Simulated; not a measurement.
# RbOs2: from a guess to a relaxed structure

Aim: relax a trial structure of RbOs2 and see where it ends.

Method: DFT PBE, scalar-relativistic, plane waves, PAW.

## (1) The structure to begin with

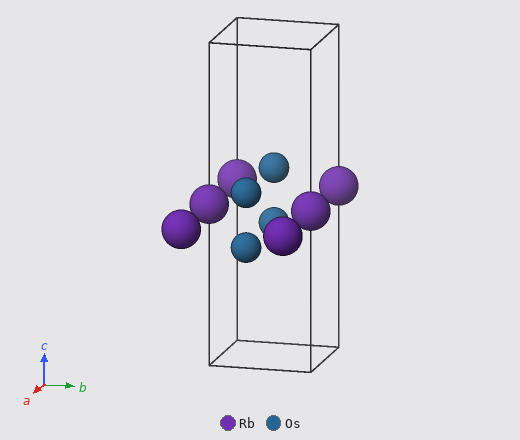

The starting structure, seen slightly off an axis (rubidium purple, osmium blue). 2×1×1 cells are drawn. Atoms on the faces are drawn again on the opposite ones.

As a file:

```cif
data_structure
_symmetry_space_group_name_H-M 'P4/mmm'
_symmetry_Int_Tables_number 123
_cell_length_a 5.3800
_cell_length_b 5.3800
_cell_length_c 17.0000
_cell_angle_alpha 90.000
_cell_angle_beta 90.000
_cell_angle_gamma 90.000
_cell_volume 492.06
loop_
_atom_site_label
_atom_site_type_symbol
_atom_site_symmetry_multiplicity
_atom_site_Wyckoff_symbol
_atom_site_fract_x
_atom_site_fract_y
_atom_site_fract_z
_atom_site_occupancy
Rb1 Rb 1 b 0.00000 0.00000 0.50000 1
Os1 Os 2 h 0.50000 0.50000 0.58486 1
```

Recipe of the guess: species swapped into a sheet modelled on a layer of LaSi2, with Rb on the La sites and Os on the Si sites. Its size is a rough estimate.

Only a and b are periodic; c spans vacuum, so the box's volume, pressure and space group aren't properties of the sheet.

## (2) A first look at the guess

Input file input.yaml:

```yaml
crystal:
  lattice:
    - [5.38003474, 0.0, 0.0]
    - [0.0, 5.38003474, 0.0]
    - [0.0, 0.0, 17.0]
  atoms:
    - { symbol: Rb, position: [0.0, 0.0, 0.5] }
    - { symbol: Os, position: [0.5, 0.5, 0.58486064] }
    - { symbol: Os, position: [0.5, 0.5, 0.41513936] }
  periodic: [true, true, false]
basis:
  ecutwfc: 420
kpoints:
  mp_grid: { grid: [4, 4, 1] }
hamiltonian:
  xc: pbe
scf:
  occupations: { method: gaussian, width: 0.1 }
  lower_state_search: "off"
output:
  forces: true
  stress: true
  eigenvalues: true
```

The run is started by

```sh
dft run input.yaml --threads 1 --pin off --max-ram 2048MiB --backend cpu --events-out ev --progress --plain --runs-dir out
```

The program printed, shortened:

```text
[...]
SCF converged after 10 iterations
Free energy (F): -26022.684927 eV
[...]
E sigma→0 (E₀):  -26022.599406 eV
Entropy (-TS):   -0.171041 eV (-57.014 meV/atom)
Fermi energy:    -4.080329 eV
[...]
--- Forces (eV/Å), atoms counted from 1 ---
  atom   1  Rb    -0.00000000     0.00000000     0.00000000
  atom   2  Os    -0.00000000     0.00000000    -5.24648587
  atom   3  Os     0.00000000     0.00000000     5.24648587
[...]
--- 2D stress c σ (N/m, compression-positive) ---
       -1.090678       0.000000       0.000000
        0.000000      -1.090678       0.000000
        0.000000       0.000000       0.000000
  P = ½ c Tr σ = -1.0907 N/m
--- Band table (eV; the first three rows and the last of 6) ---
  k-point 0: bands = ["-89.1542", "-89.1475", "-48.9873", "-48.8488", "-48.4001", "-48.4001", "-48.3868", "-48.3868", "-30.8182", "-14.9499", "-14.8582", "-14.8582", "-6.9194", "-5.3597", "-5.1713", "-5.1713", "-4.7767", "-4.5442", "-4.3607", "-4.1623", "-4.0411", "-3.9985", "-3.9985", [...]
[...]
```

It took 8.4 s on 1 thread of Arm Neoverse V2, shared host; peak memory 0.71 GiB.

Read-out: largest force 5.25 eV/Å, gap on this mesh none (metal). A cheap, loose relaxation comes first.

(Part 1 of 4 ends here.)
